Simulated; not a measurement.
## W_Si in SiC (P6_3mc), charge −1

How does the lattice of SiC (P6_3mc) respond to W_Si at charge −1, and which states lie at the filling edge? The model is a cell of 108 host atoms with 1 Si taken out and 1 W put in.

Program: an electronic-structure code. Level of theory: plane-wave PAW DFT, r2SCAN; relaxation and single points of a defect supercell at fixed charge in a uniform background. Results are calculated unless marked as measured.

### 1. The starting structure

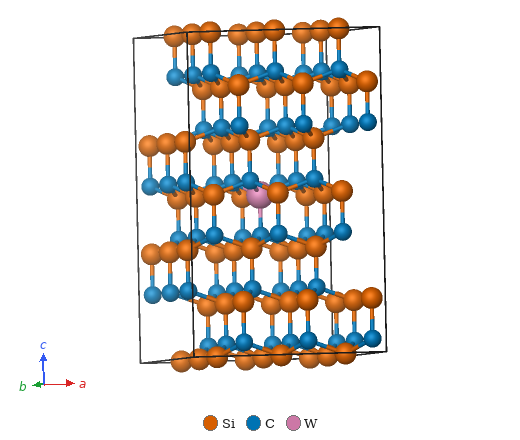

The starting structure, seen slightly off an axis (silicon orange, carbon blue, tungsten pink). Some periodic images of atoms are drawn too.

The cell holds 108 atoms: 53 Si, 54 C and 1 W. Cell: a = 9.236 Å, b = 9.236 Å, c = 15.108 Å, α = 90.0°, β = 90.0°, γ = 120.0°. It derives from SiC (space group P6_3mc). Nearest the centre at fractional (0.667, 0.667, 0.500): W101 at 0.00 Å, C71 at 1.89 Å, C107 at 1.89 Å, C59 at 1.89 Å, C104 at 1.89 Å, Si77 at 3.08 Å, Si53 at 3.08 Å, Si5 at 3.08 Å. The cell carries charge −1.

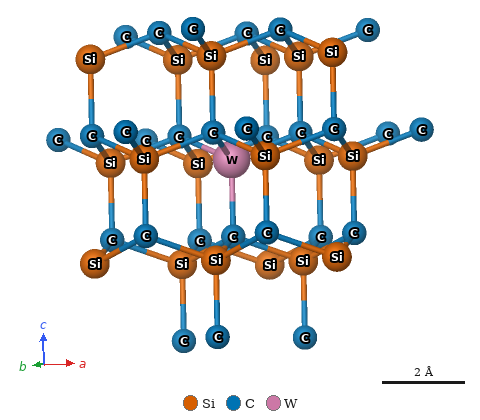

The atoms within 5 Å of the centre.

The host's dielectric constants go in as inputs: (7.09, 7.09, 7.35) for the electrons alone, (10.43, 10.43, 10.95) with the ions, computed on the host (DFPT, PBEsol, on the r2SCAN cell), and a cell off the functional's own equilibrium shifts the ionic part.

The cell's shortest repeat is 9.2 Å.

Spin is on, and the cell's moment is fixed at 1 μB.

### 2. Relaxing the atoms, r2SCAN

Each atom starts 0.05 Å or so off its site in a random direction: a symmetric start keeps its symmetry, and would miss off-centre moves and Jahn–Teller distortions. Forces are taken at one point at (¼, ¼, ¼). The cell holds 1 electron more than the neutral one, with a uniform background that keeps it neutral on the whole. The electron count is odd, so at least one spin is unpaired; this run locks the moment at 1 μB.

Input file qm1_M1.relax/input.yaml:

```yaml
crystal:
  lattice:
    - [3.07866498, 0.0, 0.0]
    - [-1.53933249, 2.66620208, 0.0]
    - [0.0, 0.0, 15.1078644]
  atoms:
    - { symbol: Si, position: [0.33333333, 0.66666667, 0.8329854] }
    - { symbol: Si, position: [0.66666667, 0.33333333, 0.3329854] }
    - { symbol: Si, position: [0.66666667, 0.33333333, 0.66650102] }
    - { symbol: Si, position: [0.33333333, 0.66666667, 0.16650102] }
    - { symbol: Si, position: [0.0, 0.0, 0.49972248] }
    - { symbol: Si, position: [0.0, 0.0, 0.99972248] }
    - { symbol: C, position: [0.0, 0.0, 0.87436694] }
    - { symbol: C, position: [0.0, 0.0, 0.37436694] }
    - { symbol: C, position: [0.33333333, 0.66666667, 0.70799668] }
    - { symbol: C, position: [0.66666667, 0.33333333, 0.20799668] }
    - { symbol: C, position: [0.66666667, 0.33333333, 0.54152848] }
    - { symbol: C, position: [0.33333333, 0.66666667, 0.04152848] }
  supercell: [3, 3, 1]
  defects: [{ substitution: { at: 100, symbol: W } }]
total_charge: -1
basis:
  ecutwfc: 500
  xc_grid: 2
hamiltonian:
  xc: r2scan
  pseudopotentials: { kind: paw, paw: { folder: soft_1 } }
kpoints:
  mp_grid: { grid: [1, 1, 1], shift: [0.25, 0.25, 0.25] }
magnetization:
  spin_polarized: true
  initial_magnetization: 1
  spin_locking: { lock_magnetization: hard }
scf:
  occupations: { method: fixed }
  max_iter: 60
output:
  forces: true
  charged_corrections:
    epsilon: [7.09, 7.09, 7.35]
    static_epsilon: [10.43, 10.43, 10.95]
relax:
  f_tol: 0.02
  max_steps: 80
  random_displacement: { amplitude: 0.05, seed: 4449 }
checkpoint:
  write: "../qm1_M1.relax.run"
  compress: false
  write_wavefunctions: true
  write_every: 100000
```

On the command line:

```
dft run input.yaml --threads 4 --pin off --max-ram 15073MiB --backend cpu --events-out ev --progress --plain --runs-dir out
```

Numbers of over 12 decimals in the logs are rounded to 6 here.

The program printed:

```text
[... repeated set-up lines and file paths are left out, and long positions are rounded to six places ...]
Warning: This run holds its total moment fixed (magnetization.spin_locking.lock_magnetization: hard) and mixes its density by anderson or broyden (scf.mixing.algorithm, typed or taken by auto). [...]
Engine: dft, aarch64-unknown-linux-gnu
Pseudopotentials: kind: paw
Pseudopotential: Si, paw, valence charge 4, recommended cutoff 500 eV (meta_gga), soft_1/Si.paw
Pseudopotential: C, paw, valence charge 4, recommended cutoff 500 eV (meta_gga), soft_1/C.paw
Pseudopotential: W, paw, valence charge 14, recommended cutoff 500 eV (meta_gga), soft_1/W.paw
Functional definition: r2SCAN
  parameter k0 = 0.174
  parameter k1 = 0.065
  parameter a1 = 4.9479
  exchange = r2scan_x(k0 = k0, k1 = k1, a1 = a1)
  correlation = r2scan_c
Crystal: 108 atoms, lattice volume = 1116.095 Å³
Basis set: ecut = 500 eV, 28399 PW (Γ), exchange–correlation on 144×144×240 points (8 copies of the dense FFT grid, shifted against one another)
Bands: 330, of which v1, the nominal top of the filled ones, is band 222 counted from 1 (221 counted from 0)
Symmetry: 1 space group operations
k-points: 1
Non-local potential: Si, projectors of the file, l = 0: 2, l = 1: 2, l = 2: 1
Non-local potential: C, projectors of the file, l = 0: 2, l = 1: 2, l = 2: 1
Non-local potential: W, projectors of the file, l = 0: 3, l = 1: 2, l = 2: 2, l = 3: 1
PAW form: soft (Blöchl's): semilocal exchange-correlation on the pseudo side does not see the compensation charge
PAW frozen core: Si, regenerated for the run's functional (the file was generated under x = pbe(κ = 0.804, μ = 0.219515), c = pbe(β = 0.066725))
PAW frozen core: C, regenerated for the run's functional (the file was generated under x = pbe(κ = 0.804, μ = 0.219515), c = pbe(β = 0.066725))
PAW frozen core: W, regenerated for the run's functional (the file was generated under x = pbe(κ = 0.804, μ = 0.219515), c = pbe(β = 0.066725))
PAW one-centre angular grid: Si, 302 points (default); XC on 160 Gauss nodes
PAW one-centre angular grid: C, 302 points (default); XC on 219 of its mesh's 2255 points in the sphere
PAW one-centre angular grid: W, 590 points (default); XC on 160 Gauss nodes
Initial density: superposition of atomic densities (chi_scale 0.1, normalization cell)
Starting moments: Σ|m| = 1 μB on 108 of 108 sites
Initial wavefunctions: pseudopotential atomic-orbital guess
Functional: x = r2scan, c = r2scan; τ floored in thin density (d = 2e-4 eV/Å³)
SCF iter   1: F=—  HF=-57945.244134 eV  |F-HF|=—  |Δ(HF+E_count)|=         —  Δρ=7.21e-2 (↑7.15e-2 ↓7.21e-2)  dr2=2.84e2  dr2_τ=7.57e0  dr2_m=6.04e-2  M=1.000 μB ∫|m|=1.002 μB  β_m=1.20  ethr=3.10e-3  ⟨swp⟩=5.0  Hψ=2248  notcnv=0  defer=210
preconditioner: auto → Resta (q_TF=auto, 2.339 Å⁻¹)  ε∞=3.9  [insulator: Δε(μ)=0.046 eV  Ē_g=13.647 eV  n_scr=244 (ndim 8)  ℏωp=23.2 eV  f_vac=0.000  ε∞_Penn≈3.9]
spin=Collinear: Resta preconditioning applied to the charge; magnetization (m = ρ↑ − ρ↓) channel mixes plain (no charge-response kernel on spin).
SCF iter   2: F=—  HF=-57889.527311 eV  |F-HF|=—  |Δ(HF+E_count)|=    5.57e1  Δρ=4.18e-2 (↑4.18e-2 ↓4.18e-2)  dr2=9.30e1  dr2_τ=4.10e-1  dr2_m=4.27e-2  M=1.000 μB ∫|m|=1.520 μB  β_m=1.20  ethr=3.10e-3  ⟨swp⟩=3.0  Hψ=1125  notcnv=0  defer=212  κ⁻¹=1.0e0(r=1)
SCF iter   3: F=—  HF=-57872.353390 eV  |F-HF|=—  |Δ(HF+E_count)|=    1.72e1  Δρ=1.58e-2 (↑1.58e-2 ↓1.58e-2)  dr2=7.88e0  dr2_τ=4.12e-2  dr2_m=7.63e-3  M=1.000 μB ∫|m|=2.593 μB  β_m=1.20  ethr=3.10e-3  ⟨swp⟩=3.0  Hψ=1129  notcnv=0  defer=209  κ⁻¹=6.7e-2(r=2)
SCF iter   4: F=—  HF=-57873.117095 eV  |F-HF|=—  |Δ(HF+E_count)|=   7.64e-1  Δρ=1.05e-2 (↑1.04e-2 ↓1.05e-2)  dr2=2.77e0  dr2_τ=1.57e-2  dr2_m=1.49e-3  M=1.000 μB ∫|m|=2.700 μB  β_m=1.20  ethr=1.78e-3  ⟨swp⟩=3.0  Hψ=991  notcnv=0  defer=213  κ⁻¹=3.8e-3(r=3)
SCF iter   5: F=—  HF=-57873.591097 eV  |F-HF|=—  |Δ(HF+E_count)|=   4.74e-1  Δρ=1.61e-3 (↑1.50e-3 ↓1.61e-3)  dr2=9.21e-2  dr2_τ=1.45e-3  dr2_m=2.70e-3  M=1.000 μB ∫|m|=2.584 μB  β_m=1.20  ethr=6.24e-4  ⟨swp⟩=3.5  Hψ=901  notcnv=0  defer=213  κ⁻¹=3.1e-4(r=4)
SCF iter   6: F=—  HF=-57873.604051 eV  |F-HF|=—  |Δ(HF+E_count)|=   1.30e-2  Δρ=7.75e-4 (↑7.70e-4 ↓7.75e-4)  dr2=2.43e-2  dr2_τ=3.61e-4  dr2_m=2.58e-4  M=1.000 μB ∫|m|=2.628 μB  β_m=1.20  ethr=2.08e-5  ⟨swp⟩=3.0  Hψ=904  notcnv=0  defer=213  κ⁻¹=2.6e-4(r=5)
SCF iter   7: F=—  HF=-57873.607213 eV  |F-HF|=—  |Δ(HF+E_count)|=   3.16e-3  Δρ=5.06e-4 (↑4.81e-4 ↓5.06e-4)  dr2=7.41e-3  dr2_τ=5.09e-5  dr2_m=7.74e-5  M=1.000 μB ∫|m|=2.646 μB  β_m=1.20  ethr=5.48e-6  ⟨swp⟩=2.5  Hψ=1013  notcnv=0  defer=213  κ⁻¹=2.4e-5(r=6)
SCF iter   8: F=—  HF=-57873.608329 eV  |F-HF|=—  |Δ(HF+E_count)|=   1.12e-3  Δρ=2.79e-4 (↑2.78e-4 ↓2.79e-4)  dr2=1.95e-3  dr2_τ=1.88e-5  dr2_m=8.07e-6  M=1.000 μB ∫|m|=2.638 μB  β_m=1.20  ethr=1.67e-6  ⟨swp⟩=2.5  Hψ=1000  notcnv=0  defer=213  κ⁻¹=3.8e-6(r=7)
SCF iter   9: F=—  HF=-57873.609003 eV  |F-HF|=—  |Δ(HF+E_count)|=   6.74e-4  Δρ=1.22e-4 (↑1.20e-4 ↓1.22e-4)  dr2=3.84e-4  dr2_τ=2.64e-6  dr2_m=2.10e-6  M=1.000 μB ∫|m|=2.639 μB  β_m=1.20  ethr=4.41e-7  ⟨swp⟩=3.0  Hψ=894  notcnv=0  defer=213  κ⁻¹=1.8e-6(r=8)
SCF iter  10: F=—  HF=-57873.609213 eV  |F-HF|=—  |Δ(HF+E_count)|=   2.10e-4  Δρ=2.80e-5 (↑2.80e-5 ↓2.75e-5)  dr2=3.46e-5  dr2_τ=3.87e-7  dr2_m=9.04e-7  M=1.000 μB ∫|m|=2.637 μB  β_m=1.20  ethr=8.66e-8  ⟨swp⟩=2.5  Hψ=892  notcnv=0  defer=213  κ⁻¹=5.0e-7(r=8)
SCF iter  11: F=-57873.609214 eV  HF=-57873.609217 eV  |F-HF|=3.67e-6  |Δ(HF+E_count)|=   4.82e-6  Δρ=1.41e-5 (↑1.41e-5 ↓1.41e-5)  dr2=6.18e-6  dr2_τ=3.94e-8  dr2_m=9.90e-8  M=1.000 μB ∫|m|=2.638 μB  ethr=2.26e-9  ⟨swp⟩=4.0  Hψ=1805  notcnv=0
SCF 1 converged in 11 iterations: F = -57873.609214 eV  dr2 = 6.18e-6
  greatest PAW one-centre occupation: 1.000 electrons in one spin orbital (limit 2), on the W atom at site 100 (counted from 0), in its partial waves of l = 0
relax step   1: F+E_penalty+E_count = -57873.60921370 eV  Δ(F+E_penalty+E_count) = +0.000e0 eV  max|allowed force component| = 5.104e0 eV/Å  Δτ_max = 0.0000 Å  (11 SCF iters, dr2 threshold 1.00e-5 eV, accepted)
[... the SCF cycles and remarks between the steps are left out from here to the last step ...]
relax step   2: F+E_penalty+E_count = -57877.31395417 eV  Δ(F+E_penalty+E_count) = -3.705e0 eV  max|allowed force component| = 1.722e0 eV/Å  Δτ_max = 0.1372 Å  (9 SCF iters, dr2 threshold 1.00e-4 eV, accepted)
[...]
SCF iter   1: F=—  HF=-57878.293289 eV  |F-HF|=—  |Δ(HF+E_count)|=         —  Δρ=6.27e-5 (↑6.27e-5 ↓5.39e-5)  dr2=8.99e-5  dr2_τ=1.07e-4  dr2_m=1.28e-5  M=1.000 μB ∫|m|=2.629 μB  β_m=1.20  ethr=2.81e-7  ⟨swp⟩=5.0  Hψ=1259  notcnv=0  defer=213
SCF iter   2: F=—  HF=-57878.292987 eV  |F-HF|=—  |Δ(HF+E_count)|=   3.03e-4  Δρ=3.50e-5 (↑3.50e-5 ↓3.44e-5)  dr2=4.45e-5  dr2_τ=2.63e-7  dr2_m=1.51e-7  M=1.000 μB ∫|m|=2.628 μB  β_m=1.20  ethr=2.03e-8  ⟨swp⟩=2.0  Hψ=1119  notcnv=0  defer=212  κ⁻¹=1.0e0(r=1)
SCF iter   3: F=—  HF=-57878.292982 eV  |F-HF|=—  |Δ(HF+E_count)|=   4.89e-6  Δρ=2.17e-5 (↑2.17e-5 ↓2.16e-5)  dr2=1.64e-5  dr2_τ=1.12e-7  dr2_m=7.55e-9  M=1.000 μB ∫|m|=2.628 μB  β_m=1.20  ethr=1.01e-8  ⟨swp⟩=2.0  Hψ=894  notcnv=0  defer=212  κ⁻¹=6.1e-2(r=2)
SCF iter   4: F=—  HF=-57878.292980 eV  |F-HF|=—  |Δ(HF+E_count)|=   1.66e-6  Δρ=6.81e-6 (↑6.38e-6 ↓6.81e-6)  dr2=1.49e-6  dr2_τ=1.61e-8  dr2_m=1.40e-8  M=1.000 μB ∫|m|=2.628 μB  β_m=1.20  ethr=3.69e-9  ⟨swp⟩=2.0  Hψ=897  notcnv=0  defer=212  κ⁻¹=4.5e-3(r=3)
SCF iter   5: F=—  HF=-57878.292981 eV  |F-HF|=—  |Δ(HF+E_count)|=   3.05e-7  Δρ=2.87e-6 (↑2.87e-6 ↓2.86e-6)  dr2=2.36e-7  dr2_τ=1.96e-9  dr2_m=1.27e-9  M=1.000 μB ∫|m|=2.628 μB  β_m=1.20  ethr=3.36e-10  ⟨swp⟩=2.0  Hψ=897  notcnv=0  defer=212  κ⁻¹=7.5e-4(r=4)
SCF iter   6: F=-57878.292981 eV  HF=-57878.292981 eV  |F-HF|=1.69e-8  |Δ(HF+E_count)|=   6.36e-8  Δρ=1.51e-6 (↑1.51e-6 ↓1.50e-6)  dr2=6.17e-8  dr2_τ=5.42e-10  dr2_m=4.40e-10  M=1.000 μB ∫|m|=2.628 μB  ethr=2.26e-11  ⟨swp⟩=4.0  Hψ=1557  notcnv=0
SCF 7 converged in 6 iterations: F = -57878.292981 eV  dr2 = 6.17e-8
relax step   7: F+E_penalty+E_count = -57878.29298063 eV  Δ(F+E_penalty+E_count) = -1.078e-4 eV  max|allowed force component| = 4.623e-3 eV/Å  Δτ_max = 0.0021 Å  (6 SCF iters, accepted)
NSCF: frozen V_eff on 1 k-points
the band table was solved once a step of the walk had ended and its energy, with any forces and stress, was formed, with the checks that follow a solve (3418 applications of the Hamiltonian). They found nothing against the state; [...]
iter 1 solved again at ethr=1.39e-11 eV; its pass at ethr=3.10e-3 eV (dr2=6.17e-8 eV) is discarded
SCF iter   1: F=—  HF=-57878.292981 eV  |F-HF|=—  |Δ(HF+E_count)|=         —  Δρ=1.51e-6 (↑1.51e-6 ↓1.50e-6)  dr2=6.17e-8  dr2_τ=5.42e-10  dr2_m=4.40e-10  M=1.000 μB ∫|m|=2.628 μB  β_m=1.20  ethr=1.39e-11  ⟨swp⟩=1.0  Hψ=1834  notcnv=0
SCF iter   2: F=-57878.292981 eV  HF=-57878.292981 eV  |F-HF|=1.29e-8  |Δ(HF+E_count)|=   1.09e-8  Δρ=1.12e-6 (↑1.12e-6 ↓1.11e-6)  dr2=3.38e-8  dr2_τ=2.50e-10  dr2_m=2.65e-11  M=1.000 μB ∫|m|=2.628 μB  ethr=1.39e-11  ⟨swp⟩=3.0  Hψ=1114  notcnv=0
SCF 8 converged in 2 iterations: F = -57878.292981 eV  dr2 = 3.38e-8
NSCF: frozen V_eff on 1 k-points
the band table was solved once a step of the walk had ended and its energy, with any forces and stress, was formed, with the checks that follow a solve (2121 applications of the Hamiltonian). They found nothing against the state; [...]
SCF converged after 2 iterations
Stability not checked: this state was not tested for a lower state beside it, because the mixer in use, unlike msr1, does not test its closes by its own steps (another_mixer; see scf.mixing.algorithm and scf.lower_state_search)
Magnetization: 1.0000 μB (222.0000 up, 221.0000 down)
Absolute magnetization: 2.6438 μB (∫|ρ↑−ρ↓|, with the PAW one-centre terms)
Spin contamination: 0.9991 ħ² per cell (⟨S²⟩ above its minimum at these occupations)
Per-site moments (μB) at R_I (Å): [(-0.00087752, 0.776534), (-0.000754559, 0.775469), (-0.00161756, 0.775889), [... 105 left out ...]
Free energy (F): -57878.292981 eV
Harris-Foulkes:  -57878.292981 eV  (|F-HF|=1.29e-8)
Internal energy: -57878.292981 eV  (E = F + TS)
E sigma→0 (E₀):  -57878.292981 eV
Fermi energy:    12.072522 (↑ 11.312476, ↓ 12.072522) eV
--- Per-component energies (eV) ---
  E_band       = 1182.914530
  E_kinetic    = 7624.210843
  E_local      = -6598.605739  (includes V_loc(G=0)·N_el)
  E_nonlocal   = 2340.394211
  E_hartree    = 2384.484420
  E_xc         = -5689.774176
  E_vxc        = -6584.489899  (∫ρ·V_xc dr)
  E_paw        = -41566.493935  (= ΣΔE_a)
  E_vpaw       = -676.100914  (= ΣTr[D̂ρ^β])
  E_aug_tail   = 0.000856  (compensation charges beyond the density's cutoff)
  E_vtau       = 308.535726  (kinetic-family band-sum trace: ∫τ·v_τ [+ j·A + Jᵃ·Aᵃ] dr)
  E_ewald      = -16366.532562
  E_core_change = -5.976898  (= ΣΔE_core)
  E_smearing   = -0.000000  (= −TS)
  E_closure    = 0.000000  (closes the sum)
  E_deformation_potential = -18.288349  (in the stress; not in F)
  Σ components = -57878.292981   (vs F -57878.292981, Δ=0.00e0)
--- Forces (eV/Å), atoms counted from 1 ---
  atom   1  Si     0.00063644     0.00004351    -0.00026607
  atom   2  Si    -0.00053548    -0.00029179     0.00030367
  [... 2 atoms left out ...]
  atom   5  Si     0.00038161    -0.00101302    -0.00062621
  [... 47 atoms left out ...]
  atom  53  Si     0.00042545    -0.00123266    -0.00039082
  [... 5 atoms left out ...]
  atom  59  C     -0.00095969    -0.00383252    -0.00251274
  [... 5 atoms left out ...]
  atom  65  Si    -0.00080191    -0.00093393    -0.00031073
  [... 5 atoms left out ...]
  atom  71  C     -0.00136182     0.00466278    -0.00287601
  [... 5 atoms left out ...]
  atom  77  Si     0.00097016    -0.00022239     0.00160743
  [... 11 atoms left out ...]
  atom  89  Si     0.00287560     0.00067028     0.00000699
  [... 11 atoms left out ...]
  atom 101  W     -0.00056503    -0.00263782     0.00246939
  [... 2 atoms left out ...]
  atom 104  C      0.00287897     0.00352379    -0.00135638
  [... 2 atoms left out ...]
  atom 107  C     -0.00121747    -0.00035127    -0.00412941
  [... 1 atom left out ...]
  max |Σ_I F_I| component: 5.38e-2 eV/Å
--- Charged-cell corrections in eV (Makov–Payne, q = -1.000 e, ε = [10.430, 10.430, 10.950]) ---
  F (periodic)     = -57878.292981  (uncorrected; the corrections below are reported, never added to it)
  E_corr1          = +0.166523  (monopole, q²α_M/2ε̄L, of the cell on which ε is isotropic)
  F Makov-Payne    = -57878.126458  (F + E_corr1; no measured alignment; for a localised charge, not one spread in a band: unchecked)
  no potential alignment in this run, which stands beside a crystal: run the host's input off dft write-host-input, and read the two finished runs by dft place-levels (neither reads a slab, a wire or a sheet, whose cell leaves a vacuum)
--- Band table (eV) ---
  k-point 0 ↑: bands = ["-64.6630", "-28.6745", "-28.5834", "-28.5271", [... 322 left out ...] "18.2831", "18.3188", "18.3431", "18.3707"]
  k-point 0 ↓: bands = ["-64.0089", "-27.6951", "-27.6554", "-27.5875", [... 322 left out ...] "18.2788", "18.3227", "18.3425", "18.3700"]
--- Relaxed structure (7 steps of the walk, 7 accepted, 0 SCFs on fresh bases) ---
  F+E_penalty+E_count = -57878.29298063 eV   max|allowed force component| = 4.623e-3 eV/Å
  atoms:
    - { symbol: Si, position: [0.111756, 0.221825, 0.832431] }
    - { symbol: Si, position: [0.222127, 0.112464, 0.332534] }
    [... 2 atoms left out ...]
    - { symbol: Si, position: [0.003147, 0.002795, 0.500084] }
    [... 47 atoms left out ...]
    - { symbol: Si, position: [0.331504, 0.330920, 0.499962] }
    [... 5 atoms left out ...]
    - { symbol: C, position: [0.547344, 0.429448, 0.544609] }
    [... 5 atoms left out ...]
    - { symbol: Si, position: [0.331066, 0.668690, 0.499798] }
    [... 5 atoms left out ...]
    - { symbol: C, position: [0.547575, 0.787175, 0.545363] }
    [... 5 atoms left out ...]
    - { symbol: Si, position: [0.665766, 0.003338, 0.499857] }
    [... 11 atoms left out ...]
    - { symbol: Si, position: [0.665468, 0.332753, 0.499285] }
    [... 11 atoms left out ...]
    - { symbol: W, position: [0.665272, 0.668064, 0.498914] }
    [... 2 atoms left out ...]
    - { symbol: C, position: [0.666369, 0.668210, 0.363232] }
    [... 2 atoms left out ...]
    - { symbol: C, position: [0.903957, 0.786697, 0.544687] }
    [... 1 atom left out ...]
```

The job ended after 8.7 min (4 threads of Arm Neoverse V1, shared host; peak memory 5.4 GiB).

Step by step:

```csv
step,energy less that of the first step (eV),largest force component (eV/Å)
1,0.0000,5.1040
2,-3.7047,1.7218
3,-4.6690,0.3518
4,-4.6703,0.5589
5,-4.6837,0.0208
6,-4.6837,0.0241
7,-4.6838,0.0046
```

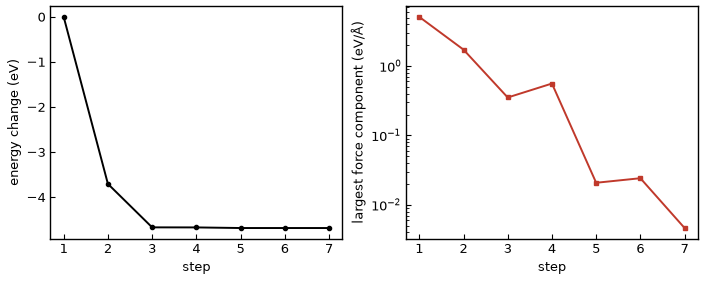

Energy and largest force along the relaxation.

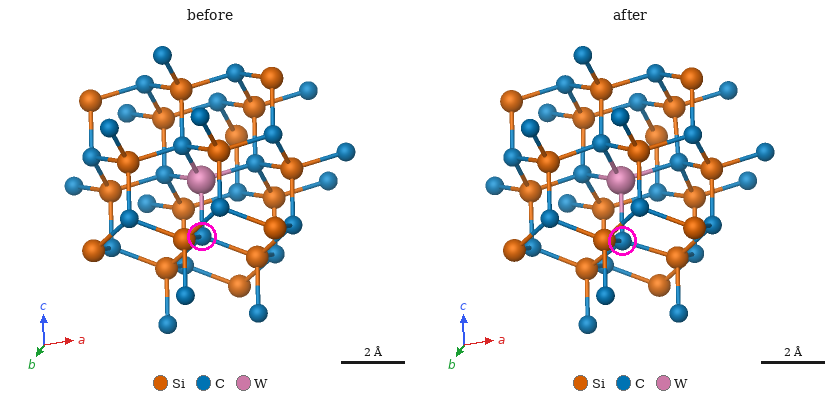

Before and after: the atoms that start within 5 Å of the centre. C104, which moves most, is ringed if it is among them.

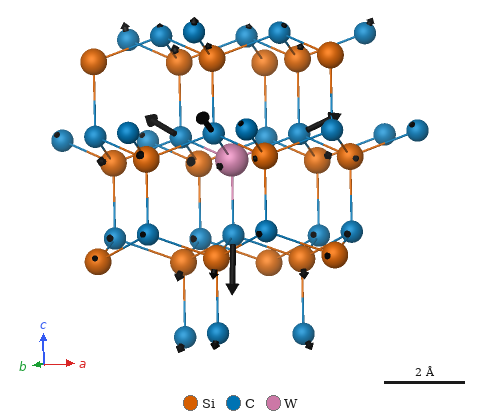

Displacements in the relaxation from the typed sites near the centre, exaggerated, the mean shift taken out; the longest in the cell stands for 0.16 Å.

The atoms that moved most (Å, from the sites as typed, ahead of the random displacement, the mean shift of all atoms taken out):

```csv
atom,dx,dy,dz,length
C104,-0.009,0.008,-0.164,0.165
C71,-0.117,0.071,0.062,0.150
C59,-0.006,-0.124,0.050,0.134
C107,0.098,0.067,0.052,0.130
Si62,-0.014,0.011,-0.030,0.035
Si50,-0.006,-0.002,-0.033,0.034
Si98,0.001,0.011,-0.032,0.034
Si77,-0.023,0.022,0.006,0.033
```

The largest force component ends at 0.0046 eV/Å, within the tolerance of 0.02 eV/Å. The energy fell by 4.68 eV, counted from the randomly displaced start.

Neighbours of W101 at the end:

```csv
atom,distance (Å)
C71,2.020
C59,2.030
C107,2.031
C104,2.050
Si65,3.090
Si77,3.094
Si89,3.098
Si53,3.098
Si62,3.099
Si29,3.101
Si5,3.106
Si50,3.108
Si63,3.109
Si98,3.113
Si51,3.114
Si99,3.117
```

[end of part 1 of 2]

[Logs are printed without paths, hosts, clocks, repeated set-up lines and the standing remarks that a program may print on its own settings, such as how far it seeks lower states.]

[Hosts, paths, dates, database ids (printed as entryN), source tags and the programs' standing remarks are cut or masked in the printed files.]

[A defect's name tells the site on which it was built; relaxed atoms can leave that site.]

[For some hosts the program warned that the k-mesh of the response run may be too coarse for force constants and the static dielectric constant; such warnings are not shown here.]
